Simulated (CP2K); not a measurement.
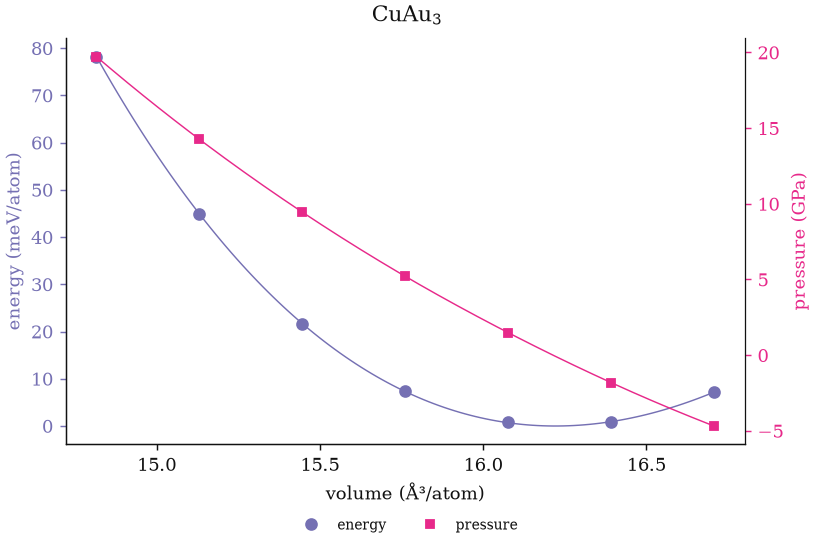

The figure shows the energy and pressure against volume for CuAu₃, space group Pm-3m (No. 221).

Starting cell:
```
Au Cu
1.0
     3.98000    0.00000    0.00000
     0.00000    3.98000    0.00000
     0.00000    0.00000    3.98000
Au Cu
3 1
Direct
  0.50000 0.50000 0.00000
  0.50000 0.00000 0.50000
  0.00000 0.50000 0.50000
  0.00000 0.00000 0.00000
```

How it was computed, with CP2K 2026.2: DFT in Gaussian orbitals with a plane-wave density, no spin polarisation; energies at scaled volumes of the given cell, shape and fractions fixed, counted from the fit's minimum, third-order Birch-Murnaghan fit. Level: PBEsol.

```csv
setting,value
k mesh,7×7×7
occupations,Fermi–Dirac
smearing width,0.05 eV
potentials,GTH PBE with UZH TZVP basis
density cutoff,6803 eV
program settings,"ngrids 5, basis sets Au TZVP-MOLOPT-PBE-GTH-q11, basis sets Cu TZVP-MOLOPT-PBE-GTH-q11, cutoff ry 500 Ry, rel cutoff ry 60 Ry"
```

Q: How stiff is the solid, and where is its volume at rest?

A: A third-order Birch–Murnaghan fit gives V0 = 16.22 Å³/atom, B0 = 168 GPa and B′ = 5.6.

Q: What does the pressure do across the range?

A: It falls from 19.72 GPa at volume 14.82 Å³/atom to −4.68 GPa at 16.71 Å³/atom, and changes sign near 16.22 Å³/atom.

Keep in mind: spin-orbit coupling left out, heavy elements.

Cost: the PBEsol equation of state behind this (4 atoms in its input) needed 14 min on 2 threads of Arm Neoverse N1. The host was shared with other jobs, which can slow a run.
